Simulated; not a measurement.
# Where the states of 1T-ZrS₂ bilayer lie

1T-ZrS₂ bilayer; a = 3.630 Å in the plane. Computed with PBEsol (a plane-wave cutoff of 420 eV and 12 × 12 × 1 k-points). The curves are smoothed (Gaussian, σ = 0.1 eV). Zero is the top of the valence band.

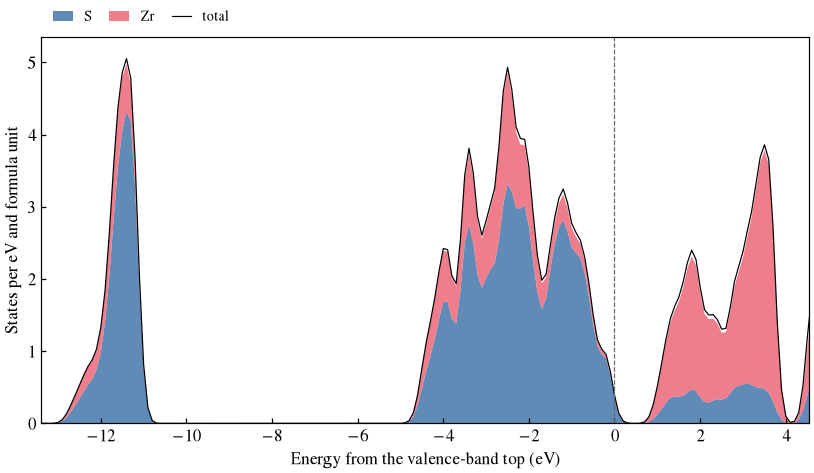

The uppermost 1 eV of the filled states is mostly S 3p (90 %). A gap of 1.0 eV follows; the lowest empty states (up to 1.5 eV above the edge) are mostly Zr 4d (74 %) with S 3p (20 %). The highest peak of filled states in the plot, at about −11.4 eV, is mostly S 3s (85 %) with Zr 4d (11 %).

PBEsol as a rule gives too small a gap.

Measured cost: 8.9 s on 4 threads of Intel Xeon 6975P-C (Granite Rapids), shared host (SCF, states at listed k-points, fields at the nuclei and DOS, PBEsol, ZrS2, 6 atoms, k-mesh 12×12×1, cutoff 420 eV).
